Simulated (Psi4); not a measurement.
# A workflow on H2Se (hydrogen selenide)

Wanted: a geometry optimisation (BP86-D3(BJ)/6-31G), then the harmonic vibrations of H2Se (hydrogen selenide). The job is set up through an ASE script.

The results are computed with Psi4 1.11.

**What was measured.**

From NIST CCCBDB, for the gas: dipole moment 0.63 D.

The results are compared with them further down.

### 1 The system as given

The species is H2Se (3 atoms), meant as a singlet with charge 0. As SMILES, `[SeH2]`. All atoms were displaced at random from a relaxed shape. The run starts from this shape.

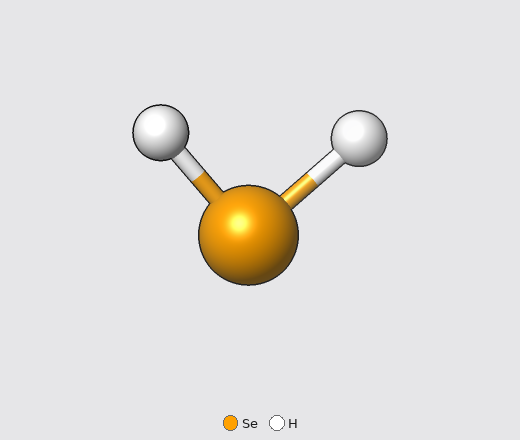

Viewed from a chosen angle; selenium orange, hydrogen white.

### 2 A geometry optimisation at BP86-D3(BJ)/6-31G (density fitting with def2-universal-jkfit) (run 1)

The input, h2se.xyz:

```xyz
3
H2Se
Se     0.576904    -0.291340     0.228261
H      0.138302     1.194953     0.107954
H     -0.627986    -0.708606    -0.433695
```

The input, run_ase.py:

```python
import numpy as np
from ase.calculators.psi4 import Psi4
from ase.io import read
from ase.optimize import FIRE

mol = read('h2se.xyz')
calc = Psi4(atoms=mol, method='bp86-d3(bj)', basis='6-31G', memory='1600MB', num_threads=1, charge=0, multiplicity=1, label='psi4-calc')
calc.psi4.set_options({'df_basis_scf': 'def2-universal-jkfit'})
mol.calc = calc

opt = FIRE(mol)
done = opt.run(fmax=0.02, steps=60)
print('converged:', done)
for s, p in zip(mol.symbols, mol.positions):
    print(f'{s:2s} {p[0]:12.6f} {p[1]:12.6f} {p[2]:12.6f}')
```

Started as:

```
$ python run_ase.py
```

psi4-calc.dat:

```text
[...]
  Running in c1 symmetry.
[...]
  Nuclear repulsion =   24.155931271609795
[...]
  Multiplicity = 1
[...]
  Nalpha       = 18
  Nbeta        = 18
[...]
    Number of basis functions: 33
[...]
   @DF-RKS iter   1: -2401.83947101418698   -1.56860e+00   7.15012e-02 ADIIS/DIIS
[...]
   @DF-RKS iter  10: -2402.64640229476754   -4.54747e-12   3.13809e-10 DIIS
[...]
    Orbital Energies [Eh]
    ---------------------
    Doubly Occupied:
       1A   -452.184592     2A    -57.392958     3A    -51.546296
       4A    -51.545186     5A    -51.541534     6A     -7.518291
       7A     -5.512367     8A     -5.508407     9A     -5.495522
      10A     -1.929272    11A     -1.927457    12A     -1.917599
      13A     -1.914752    14A     -1.913255    15A     -0.664679
      16A     -0.390394    17A     -0.323805    18A     -0.217932
[...]
  @DF-RKS Final Energy: -2402.64640229476754
   => Energetics <=
    Nuclear Repulsion Energy =             24.1559312716097949
    One-Electron Energy =               -3392.9750774378567257
    Two-Electron Energy =                1054.3221451312674617
    DFT Exchange-Correlation Energy =     -88.1480040589915461
    Empirical Dispersion Energy =          -0.0013972007963713
    VV10 Nonlocal Energy =                  0.0000000000000000
    Total Energy =                      -2402.6464022947675403
[...]
 Multipole Moments:
 ------------------------------------------------------------------------------------
     Multipole            Electronic (a.u.)      Nuclear  (a.u.)        Total (a.u.)
 ------------------------------------------------------------------------------------
 L = 1.  Multiply by 2.5417464519 to convert [e a0] to [Debye]
 Dipole X            :          1.3735049           -1.7833748           -0.4098699
 Dipole Y            :         -0.7785778            1.0109974            0.2324195
 Dipole Z            :          0.6622134           -0.8598195           -0.1976061
 Magnitude           :                                                    0.5109406
[...]
  -Total Gradient:
     Atom            X                  Y                   Z
    ------   -----------------  -----------------  -----------------
       1        0.000247776162    -0.000111647804     0.000121577938
       2       -0.000128041262     0.000021745273    -0.000065476475
       3       -0.000123855798     0.000092370178    -0.000058078585
[...]
```

The script printed:

```text
Step     Time          Energy          fmax
FIRE:    0 hh:mm:ss   -65379.269538        1.683692
FIRE:    1 hh:mm:ss   -65379.313961        0.960001
FIRE:    2 hh:mm:ss   -65379.337520        0.193331
FIRE:    3 hh:mm:ss   -65379.337656        0.177907
FIRE:    4 hh:mm:ss   -65379.337886        0.148273
FIRE:    5 hh:mm:ss   -65379.338140        0.107090
FIRE:    6 hh:mm:ss   -65379.338334        0.058059
FIRE:    7 hh:mm:ss   -65379.338426        0.044998
FIRE:    8 hh:mm:ss   -65379.338426        0.064014
FIRE:    9 hh:mm:ss   -65379.338431        0.063051
FIRE:   10 hh:mm:ss   -65379.338441        0.061252
FIRE:   11 hh:mm:ss   -65379.338455        0.058552
FIRE:   12 hh:mm:ss   -65379.338473        0.055106
FIRE:   13 hh:mm:ss   -65379.338493        0.051031
FIRE:   14 hh:mm:ss   -65379.338514        0.046479
FIRE:   15 hh:mm:ss   -65379.338535        0.041655
FIRE:   16 hh:mm:ss   -65379.338557        0.036303
FIRE:   17 hh:mm:ss   -65379.338578        0.030802
FIRE:   18 hh:mm:ss   -65379.338598        0.026223
FIRE:   19 hh:mm:ss   -65379.338617        0.026582
FIRE:   20 hh:mm:ss   -65379.338636        0.032689
FIRE:   21 hh:mm:ss   -65379.338656        0.035578
FIRE:   22 hh:mm:ss   -65379.338681        0.034117
FIRE:   23 hh:mm:ss   -65379.338708        0.027470
FIRE:   24 hh:mm:ss   -65379.338733        0.015310
converged: True
Se     0.593680    -0.255075     0.239721
H      0.151065     1.177781     0.113376
H     -0.657469    -0.727733    -0.450550
```

Run time: 24 s. Hardware: 1 thread of AMD EPYC 9R45 (Zen 5), shared host; peak memory 0.51 GiB.

Steps, from the record of the run:

| step | energy from the first frame kept (eV) | largest force (eV/Å) |
| --- | --- | --- |
| 0 | 0.0000 | 1.6837 |
| 1 | -0.0444 | 0.9600 |
| 2 | -0.0680 | 0.1933 |
| 3 | -0.0681 | 0.1779 |
| 4 | -0.0683 | 0.1483 |
| 5 | -0.0686 | 0.1071 |
| 6 | -0.0688 | 0.0581 |
| 7 | -0.0689 | 0.0450 |
| 8 | -0.0689 | 0.0640 |
| 9 | -0.0689 | 0.0631 |
| 10 | -0.0689 | 0.0613 |
| 11 | -0.0689 | 0.0585 |
| 12 | -0.0689 | 0.0551 |
| 13 | -0.0690 | 0.0510 |
| 14 | -0.0690 | 0.0465 |
| 15 | -0.0690 | 0.0417 |
| 16 | -0.0690 | 0.0363 |
| 17 | -0.0690 | 0.0308 |
| 18 | -0.0691 | 0.0262 |
| 19 | -0.0691 | 0.0266 |
| 20 | -0.0691 | 0.0327 |
| 21 | -0.0691 | 0.0356 |
| 22 | -0.0691 | 0.0341 |
| 23 | -0.0692 | 0.0275 |
| 24 | -0.0692 | 0.0153 |

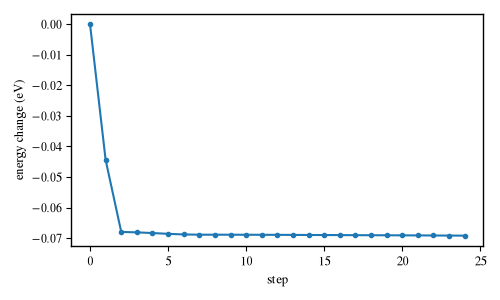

Energy along the run.

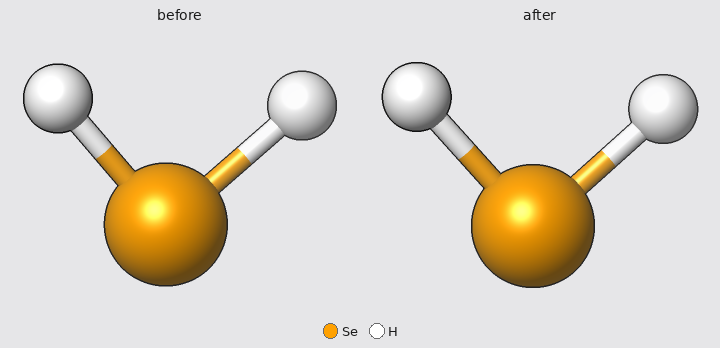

Before and after, at one scale.

After the run. Bond lengths: Se1–H2 1.505 Å, Se1–H3 1.505 Å. Angles: H2–Se1–H3 90.9°.

### 3 The harmonic vibrations at BP86-D3(BJ)/6-31G (density fitting with def2-universal-jkfit) (run 2)

The input, run_ase.py:

```python
import numpy as np
from ase.calculators.psi4 import Psi4
from ase import Atoms
from ase.vibrations import Vibrations

a = Atoms(['Se', 'H', 'H'], positions=[
    [0.577522, -0.290001, 0.228684],
    [0.134907, 1.142854, 0.102338],
    [-0.673627, -0.762660, -0.461587],
])
calc = Psi4(atoms=a, method='bp86-d3bj', basis='6-31G', memory='1600MB', num_threads=1, charge=0, multiplicity=1, label='calc')
calc.psi4.set_options({'df_basis_scf': 'def2-universal-jkfit'})
a.calc = calc

vib = Vibrations(a, delta=0.01)
vib.run()
vib.summary()
```

Started as:

```
$ python run_ase.py
```

calc.dat:

```text
[...]
  Running in c1 symmetry.
[...]
  Nuclear repulsion =   24.192559669371345
[...]
  Multiplicity = 1
[...]
  Nalpha       = 18
  Nbeta        = 18
[...]
    Number of basis functions: 33
[...]
   @DF-RKS iter   1: -2401.84007698929645   -1.56692e+00   7.14938e-02 DIIS/ADIIS
[...]
   @DF-RKS iter  10: -2402.64639660947569    3.63798e-12   1.63568e-10 DIIS
[...]
    Orbital Energies [Eh]
    ---------------------
    Doubly Occupied:
       1A   -452.184461     2A    -57.392854     3A    -51.546188
       4A    -51.545074     5A    -51.541430     6A     -7.518207
       7A     -5.512289     8A     -5.508310     9A     -5.495446
      10A     -1.929205    11A     -1.927372    12A     -1.917526
      13A     -1.914665    14A     -1.913184    15A     -0.665065
      16A     -0.390798    17A     -0.323727    18A     -0.217931
[...]
  @DF-RKS Final Energy: -2402.64639660947569
   => Energetics <=
    Nuclear Repulsion Energy =             24.1925596693713452
    One-Electron Energy =               -3393.0486941516605839
    Two-Electron Energy =                1054.3602468061708350
    DFT Exchange-Correlation Energy =     -88.1491117263686021
    Empirical Dispersion Energy =          -0.0013972069888376
    VV10 Nonlocal Energy =                  0.0000000000000000
    Total Energy =                      -2402.6463966094756870
[...]
 Multipole Moments:
 ------------------------------------------------------------------------------------
     Multipole            Electronic (a.u.)      Nuclear  (a.u.)        Total (a.u.)
 ------------------------------------------------------------------------------------
 L = 1.  Multiply by 2.5417464519 to convert [e a0] to [Debye]
 Dipole X            :          1.3701968           -1.7833745           -0.4131777
 Dipole Y            :         -0.7795551            1.0109963            0.2314411
 Dipole Z            :          0.6523261           -0.8492920           -0.1969659
 Magnitude           :                                                    0.5129098
[...]
  -Total Gradient:
     Atom            X                  Y                   Z
    ------   -----------------  -----------------  -----------------
       1       -0.001113510601    -0.000642627149    -0.000621290844
       2       -0.000131125610     0.000049092756    -0.000064249237
       3        0.001238112839     0.000591721395     0.000682039752
[...]
```

On the terminal:

```text
---------------------
  #    meV     cm^-1
---------------------
  0    3.0i     24.2i
  1    1.5i     12.0i
  2    0.1i      0.7i
  3    0.3       2.5
  4    3.9      31.3
  5    5.8      46.4
  6  127.1    1024.8
  7  274.9    2217.2
  8  278.6    2246.9
---------------------
Zero-point energy: 0.345 eV
```

Run time: 19 s. Hardware: 1 thread of AMD EPYC 9R45 (Zen 5), shared host; peak memory 0.49 GiB.

### 4 Summary of results

| quantity | value |
| --- | --- |
| run 1, BP86-D3(BJ)/6-31G: total energy at the end | -2402.64640 Eh |
| run 1, BP86-D3(BJ)/6-31G: dipole moment | 1.30 D |
| run 1, BP86-D3(BJ)/6-31G: HOMO energy | -5.93 eV |
| run 1, BP86-D3(BJ)/6-31G: LUMO energy | -0.89 eV |
| run 1, BP86-D3(BJ)/6-31G: HOMO–LUMO gap | 5.04 eV |
| run 1, BP86-D3(BJ)/6-31G: dispersion energy | -3.67 kJ/mol |

**Reading.** The optimisation (run 1, BP86-D3(BJ)/6-31G) took 24 steps and changed the energy by -0.069 eV. Experiment gives 0.63 D for the dipole moment (NIST CCCBDB), so the computed value is 0.67 D (106 %) too high.
